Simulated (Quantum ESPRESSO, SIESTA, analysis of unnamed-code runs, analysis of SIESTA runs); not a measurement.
# V_F in MgF2 (P4_2/mnm): how far do the levels depend on the basis, the mesh and the program? (SIESTA and Quantum ESPRESSO), part 3 of 6

Question: at which Fermi levels does V_F in MgF2 (P4_2/mnm) change its charge, and how much of the answer depends on the basis, the mesh and the program? The model is a cell of 72 host atoms with 1 F taken out.

SIESTA and Quantum ESPRESSO ; SIESTA numerical-orbital DFT, PBEsol, DZP basis, PseudoDojo 0.4.1 potentials converted to PSML; charged supercells in a uniform background, point-charge correction with alignment at far sites.

So far. Step 2 (Band edges): The gap at this level is 6.66 eV. Step 3 (Relaxing each charge state): Against the host's sites the lattice moves most at charge −1 (0.26 Å); the smallest move among the states is 0.03 Å.

**4. Corrections and levels**

A charged cell interacts with its images and the background. The point-charge term, screened by the static dielectric constant, takes that out, and the potential far from the defect is aligned with the host's. Chemical potentials: F (F2 molecule) and Mg (hcp), run alike.

By state, in eV; the first energy still holds the atoms taken out or put in:

```
charge  moment (μB)  energy over the host, electrons at the valence top  point-charge term  potential shift at far sites  its spread  correction
    −1            0                                             678.197              0.410                         0.072       0.066       0.338
     0            1                                             672.455              0.000                             -           -       0.000
    +1            0                                             666.895              0.410                        -0.018       0.090       0.391
```

Potentials at atomic sites for charge −1, some of the atoms; distances and the model charge refer to the site on which the defect was built:

```
atom  distance from that site (Å)  potential less the host's (eV)  point-charge model (eV)
Mg25                        1.721                           1.132                    0.802
 F70                        2.892                           0.114                    0.166
 F65                        3.370                          -0.013                    0.081
 F53                        3.988                           0.421                   -0.068
 F59                        4.563                          -0.128                   -0.122
Mg13                        4.685                          -0.122                   -0.127
 F11                        4.973                          -0.013                   -0.106
 F58                        5.218                          -0.047                   -0.135
Mg36                        5.481                          -0.088                   -0.179
 F45                        6.514                           0.054                   -0.144
 F51                        7.223                           0.035                   -0.212
```

Over the charge states the far sites scatter by a standard deviation of up to 0.09 eV about the model once its mean shift is taken off, which is the uncertainty of the alignment.

Limit set by the element alone; other compounds of these elements are not counted. Chemical potentials from the elements' reference states: F 0.00 eV, Mg -11.12 eV. Formation energy by charge state (F-rich; gap 6.66 eV):

```
charge  at valence top (eV)  at conduction bottom (eV)  correction included (eV)
    +1                 1.92                       8.58                      0.39
     0                 7.09                       7.09                      0.00
    −1                13.17                       6.51                      0.34
```

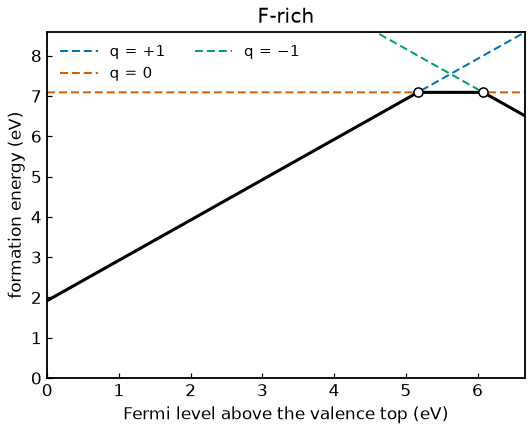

Formation energy against Fermi level; the thick line follows the lowest charge state and circles mark the transition levels.

Limit set by the element alone; other compounds of these elements are not counted. Chemical potentials from the elements' reference states: Mg 0.00 eV, F -5.56 eV. Formation energies (Mg-rich), with the Fermi level at the valence top and at the conduction bottom (gap 6.66 eV):

```
charge  at valence top (eV)  at conduction bottom (eV)  correction included (eV)
    +1                -3.64                       3.02                      0.39
     0                 1.53                       1.53                      0.00
    −1                 7.61                       0.95                      0.34
```

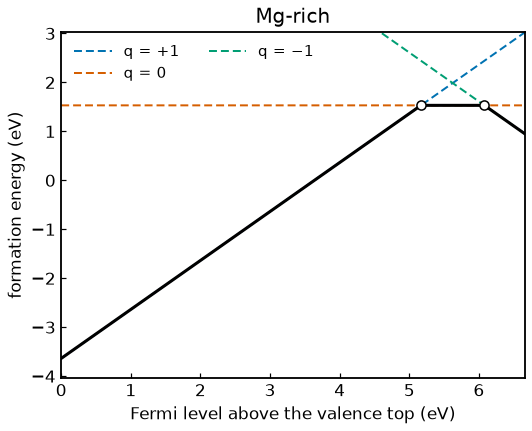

Formation energy against Fermi level; the thick line follows the lowest charge state and circles mark the transition levels.

So at this level: (+1/0) at 5.17 eV (5.56 without the correction) and (0/−1) at 6.08 eV (5.74 without the correction), in a gap of 6.66 eV.

**5. SIESTA, PBEsol, DZP, mesh 300 Ry, energy shift 0.02 Ry, with orbitals at the vacancy, k = ¼**

The orbitals' energy shift goes from 0.005 to 0.02 Ry on the same structures. A larger shift confines the orbitals more: the run is cheaper, and the tails that carry anions and vacancy electrons are cut.

Input file defect.fdf:

```
SystemName                      Mg24F47
SystemLabel                     defect
NumberOfSpecies                 3
NumberOfAtoms                   72
%block ChemicalSpeciesLabel
  1   12 Mg
  2    9 F
  3   -9 F_ghost
%endblock ChemicalSpeciesLabel
LatticeConstant                 1.0 Ang
%block LatticeVectors
     9.236844000     0.000000000     0.000000000
     0.000000000     9.236844000     0.000000000
     0.000000000     0.000000000     9.294456000
%endblock LatticeVectors
AtomicCoordinatesFormat         Fractional
%block AtomicCoordinatesAndAtomicSpecies
     0.250094513     0.249066348     0.166417593  1
    -0.001278142     0.001173020    -0.000143311  1
     0.347847490     0.346126556    -0.000123730  2
[... 6 atom lines left out ...]
     0.403413763     0.098843393     0.499997525  2
[... 5 atom lines left out ...]
     0.403101536     0.097934533     0.835647186  2
[... 9 atom lines left out ...]
    -0.000041789     0.500465094     0.332943316  1
[... 21 atom lines left out ...]
     0.748757801     0.251111202     0.831817914  1
[... 13 atom lines left out ...]
     0.847603684     0.848892977     0.333220793  2
[... 5 atom lines left out ...]
     0.847508305     0.848888322     0.666710564  2
[... 3 atom lines left out ...]
     0.402068390     0.597931610     0.500000000  3
%endblock AtomicCoordinatesAndAtomicSpecies
%block kgrid.MonkhorstPack
    1   0   0  0.25
    0   1   0  0.25
    0   0   1  0.25
%endblock kgrid.MonkhorstPack
XC.Functional                   GGA
XC.Authors                      PBEsol
PAO.BasisSize                   DZP
PAO.EnergyShift                 0.02 Ry
Mesh.Cutoff                     300 Ry
NetCharge                       -1.0
OccupationFunction              FD
ElectronicTemperature           0.01 eV
MaxSCFIterations                150
SCF.MustConverge                true
SCF.Mixer.Method                Pulay
SCF.Mixer.Weight                0.2
SCF.Mixer.History               10
SCF.DM.Tolerance                1.0e-4
SCF.H.Tolerance                 1.0e-3 eV
WriteForces                     true
Charge.Mulliken                 end
SaveRho                         true
SaveElectrostaticPotential      true
Charge.Hirshfeld                end
Charge.Voronoi                  end
```

Launch:

```sh
$ OMP_NUM_THREADS=1 siesta defect.fdf > defect.out
```

Log:

```text
Version         : 5.4.2

                           ***********************
                           *  WELCOME TO SIESTA  *
                           ***********************

[...]
reinit: Reading from file defect.fdf

reinit: -----------------------------------------------------------------------
reinit: System Name: Mg24F47
reinit: -----------------------------------------------------------------------
reinit: System Label: defect
reinit: -----------------------------------------------------------------------

initatom: Reading input for the pseudopotentials and atomic orbitals ----------
Species number:   1 Atomic number:   12 Label: Mg
Species number:   2 Atomic number:    9 Label: F
Species number:   3 Atomic number:   -9 Label: F_ghost (floating PAOs)

[... pseudopotential checks and orbital generation ...]

prinput: Basis input

PAO.BasisType split

%block ChemicalSpeciesLabel
    1   12 Mg                      # Species index, atomic number, species label
    2    9 F                       # Species index, atomic number, species label
    3   -9 F_ghost                 # Species index, atomic number, species label
%endblock ChemicalSpeciesLabel

%block PAO.Basis                 # Define Basis set
# WARNING: This information might be incomplete!
Mg                    4                    # Species label, number of l-shells
 n=2   0   1                         # n, l, Nzeta
   2.178
   1.000
 n=3   0   2                         # n, l, Nzeta
   6.471      4.932
   1.000      1.000
 n=2   1   1                         # n, l, Nzeta
   2.393
   1.000
 n=3   1   1                         # n, l, Nzeta
   6.471
   1.000
F                     2                    # Species label, number of l-shells
 n=2   0   2                         # n, l, Nzeta
[...]
(Free)E + p*V (eV/cell)   -70250.3680
Target enthalpy (eV/cell)   -70189.1642
[...]
siesta: Final energy (eV):
siesta:  Band Struct. =  -15667.862265
siesta:       Kinetic =   43184.498901
siesta:       Hartree =   22980.356739
siesta:         Exch. =  -11386.502913
siesta:         Corr. =    -756.439842
siesta:   Exch.-corr. =  -12142.942755
siesta:  Ion-electron =  -90152.001322
siesta:       Ion-ion =  -34059.075812
siesta:         Total =  -70189.164248
siesta:         Fermi =      -1.003763
[...]
siesta: Atomic forces (eV/Ang):
siesta:      1    0.009089    0.001677    0.024079
siesta:      2   -0.000822   -0.000466    0.007345
siesta:      3   -0.097260   -0.090846   -0.000667
[...]
siesta:     71   -0.079297    0.089799   -0.001855
siesta:     72    0.043412   -0.046221   -0.000298
siesta: ----------------------------------------
siesta:    Tot    0.023844   -0.014285    0.002706
[...]
siesta: Stress tensor (static) (eV/Ang**3):
siesta:     0.081831   -0.002666   -0.000286
siesta:    -0.002666    0.081789   -0.000317
siesta:    -0.000286   -0.000317    0.067921
[...]
siesta: Cell volume =        792.996360 Ang**3
[...]
siesta: Pressure (static):
siesta:                Solid            Molecule  Units
siesta:          -0.00084060         -0.00086287  Ry/Bohr**3
siesta:          -0.07718039         -0.07922524  eV/Ang**3
siesta:        -123.65662491       -126.93282486  kBar
[...]
mulliken: Qtot =      570.000

Mulliken Atomic Populations:
Atom #   charge [q] valence [e]  Species
     1     0.593156    9.406844  Mg
     2     0.593886    9.406114  Mg
     3    -0.307587    7.307587  F
     4    -0.309856    7.309856  F
     5    -0.308328    7.308328  F
[...]
7     0.599390    9.400610  Mg
[...]
66     0.593141    9.406859  Mg
    67     0.338225    9.661775  Mg
[...]
70    -0.297312    7.297312  F
    71    -0.307140    7.307140  F
    72     6.937521    0.062479  F_ghost
 Total     6.000000

[...]
Job completed
```

On the kept structures the largest force at this level is 0.39 eV/Å, so they are not at rest here, and a relaxation would lower the states by unlike amounts.

The kept cell is not at rest at this level: the host stands at -13 GPa, against 0.0 GPa at the first level, which bears on gap and formation energies.

By state, in eV; the first energy still holds the atoms taken out or put in:

```
charge  moment (μB)  energy over the host, electrons at the valence top  point-charge term  potential shift at far sites  its spread  correction
    −1            0                                             677.262              0.410                         0.057       0.065       0.352
     0            1                                             671.778              0.000                             -           -       0.000
    +1            0                                             666.186              0.410                        -0.026       0.090       0.383
```

Against the first level the gap goes from 6.66 to 6.50 eV, and the level that moves most, (0/−1), from 6.08 to 5.84 eV; counted from the conduction bottom it moves by 0.09 eV, so it follows the conduction band more closely, by this count alone (no common zero is set between the two levels of method).

**6. SIESTA, PBEsol, DZP, mesh 300 Ry, energy shift 0.01 Ry, with orbitals at the vacancy, k = ¼**

The orbitals' energy shift goes from 0.005 to 0.01 Ry on the same structures. A larger shift confines the orbitals more: the run is cheaper, and the tails that carry anions and vacancy electrons are cut.

Changes to defect.fdf since step 5:

```diff
@@ -43,3 +43,3 @@
 PAO.BasisSize                   DZP
-PAO.EnergyShift                 0.02 Ry
+PAO.EnergyShift                 0.01 Ry
 Mesh.Cutoff                     300 Ry
```

Log:

```text
Version         : 5.4.2

                           ***********************
                           *  WELCOME TO SIESTA  *
                           ***********************

[...]
reinit: Reading from file defect.fdf

reinit: -----------------------------------------------------------------------
reinit: System Name: Mg24F47
reinit: -----------------------------------------------------------------------
reinit: System Label: defect
reinit: -----------------------------------------------------------------------

initatom: Reading input for the pseudopotentials and atomic orbitals ----------
Species number:   1 Atomic number:   12 Label: Mg
Species number:   2 Atomic number:    9 Label: F
Species number:   3 Atomic number:   -9 Label: F_ghost (floating PAOs)

[... pseudopotential checks and orbital generation ...]

prinput: Basis input

PAO.BasisType split

%block ChemicalSpeciesLabel
    1   12 Mg                      # Species index, atomic number, species label
    2    9 F                       # Species index, atomic number, species label
    3   -9 F_ghost                 # Species index, atomic number, species label
%endblock ChemicalSpeciesLabel

%block PAO.Basis                 # Define Basis set
# WARNING: This information might be incomplete!
Mg                    4                    # Species label, number of l-shells
 n=2   0   1                         # n, l, Nzeta
   2.336
   1.000
 n=3   0   2                         # n, l, Nzeta
   7.124      5.254
   1.000      1.000
 n=2   1   1                         # n, l, Nzeta
   2.599
   1.000
 n=3   1   1                         # n, l, Nzeta
   7.124
   1.000
F                     2                    # Species label, number of l-shells
 n=2   0   2                         # n, l, Nzeta
[...]
(Free)E + p*V (eV/cell)   -70253.3979
Target enthalpy (eV/cell)   -70233.6627
[...]
siesta: Final energy (eV):
siesta:  Band Struct. =  -16187.887482
siesta:       Kinetic =   42995.615662
siesta:       Hartree =   22844.071857
siesta:         Exch. =  -11356.194351
siesta:         Corr. =    -756.626404
siesta:   Exch.-corr. =  -12112.820756
siesta:  Ion-electron =  -90248.988423
siesta:       Ion-ion =  -33711.541084
siesta:         Total =  -70233.662744
siesta:         Fermi =      -2.788330
[...]
siesta: Atomic forces (eV/Ang):
siesta:      1    0.005771    0.003615    0.010290
siesta:      2   -0.010071    0.008072    0.005654
siesta:      3   -0.024979   -0.015940   -0.000880
[...]
siesta:     71   -0.017607    0.021310   -0.000505
siesta:     72    0.012919   -0.015020   -0.000056
siesta: ----------------------------------------
siesta:    Tot    0.026591   -0.020319    0.001253
[...]
siesta: Stress tensor (static) (eV/Ang**3):
siesta:     0.026530   -0.002805   -0.000076
siesta:    -0.002805    0.026597   -0.000115
siesta:    -0.000076   -0.000115    0.021534
[...]
siesta: Cell volume =        792.996360 Ang**3
[...]
siesta: Pressure (static):
siesta:                Solid            Molecule  Units
siesta:          -0.00027105         -0.00027737  Ry/Bohr**3
siesta:          -0.02488685         -0.02546669  eV/Ang**3
siesta:         -39.87312161        -40.80212839  kBar
[...]
mulliken: Qtot =      570.000

Mulliken Atomic Populations:
Atom #   charge [q] valence [e]  Species
     1     0.916096    9.083904  Mg
     2     0.916066    9.083934  Mg
     3    -0.467501    7.467501  F
     4    -0.470478    7.470478  F
     5    -0.469129    7.469129  F
[...]
7     0.932732    9.067268  Mg
[...]
66     0.915931    9.084069  Mg
    67     0.590767    9.409233  Mg
[...]
70    -0.457089    7.457089  F
    71    -0.467386    7.467386  F
    72     6.905794    0.094206  F_ghost
 Total     6.000000

[...]
Job completed
```

On the kept structures the largest force at this level is 0.12 eV/Å, so they are close to rest here too.

The kept cell is not at rest at this level: the host stands at -4 GPa, against 0.0 GPa at the first level, which bears on gap and formation energies.

By state, in eV; the first energy still holds the atoms taken out or put in:

```
charge  moment (μB)  energy over the host, electrons at the valence top  point-charge term  potential shift at far sites  its spread  correction
    −1            0                                             677.940              0.410                         0.066       0.066       0.344
     0            1                                             672.258              0.000                             -           -       0.000
    +1            0                                             666.691              0.410                        -0.022       0.090       0.387
```

Against the first level the gap goes from 6.66 to 6.62 eV, and the level that moves most, (0/−1), from 6.08 to 6.03 eV.

(Continued in part 4 of 6.)

[Logs are printed without paths, hosts, clocks, repeated set-up lines and the standing remarks that a program may print on its own settings, such as how far it seeks lower states.]

[Hosts, paths, dates, database ids (printed as entryN), source tags and the programs' standing remarks are cut or masked in the printed files.]

[For some hosts the program warned that the k-mesh of the response run may be too coarse for force constants and the static dielectric constant; such warnings are not shown here.]

[Charge tables in the logs are Mulliken or Hirshfeld populations, whose sizes and signs can differ; where basis functions stand at a vacancy, SIESTA counts their charge against the missing atom's valence.]

[In relaxation paths of CP2K, step 0 can be the structure after the first move, since the trajectory file begins there, and the last row can be the final structure solved once more.]

[This study's Quantum ESPRESSO runs used version 7.5.]
